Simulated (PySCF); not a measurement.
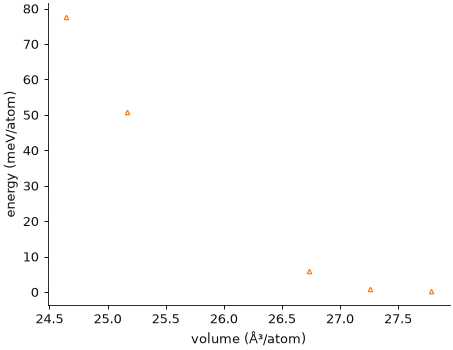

The picture above shows the energy against volume for Sb, space group Im-3m (No. 229).

Starting cell:
```yaml
crystal:
  lattice:
    - [-1.87134, 1.87134, 1.87134]
    - [1.87134, -1.87134, 1.87134]
    - [1.87134, 1.87134, -1.87134]
  atoms:
    - { symbol: Sb, position: [0.00000, 0.00000, 0.00000] }
```

Calculation (PySCF 2.14.0): periodic DFT in Gaussian orbitals, no spin polarisation; energies at scaled volumes of the given cell, shape and fractions fixed, counted from the fit's minimum, third-order Birch-Murnaghan fit. Level: PBEsol.

- k mesh: 10×10×10
- occupations: Fermi–Dirac
- smearing width: 0.05 eV
- potentials: DZVP MOLOPT SR/GTH PBE
- density cutoff: 50 Ha
- program settings: basis Sb DZVP-MOLOPT-SR-GTH-q5

The points at volume 25.69 Å³/atom and 26.21 Å³/atom are left out of the plot. What values does the calculation give there?

```csv
volume (Å³/atom),energy (meV/atom)
25.69,30.31
26.21,15.48
```

Run time: the PySCF run behind this needed 5.9 min of wall time on 2 threads of Arm Neoverse V2. The host was shared with other jobs.
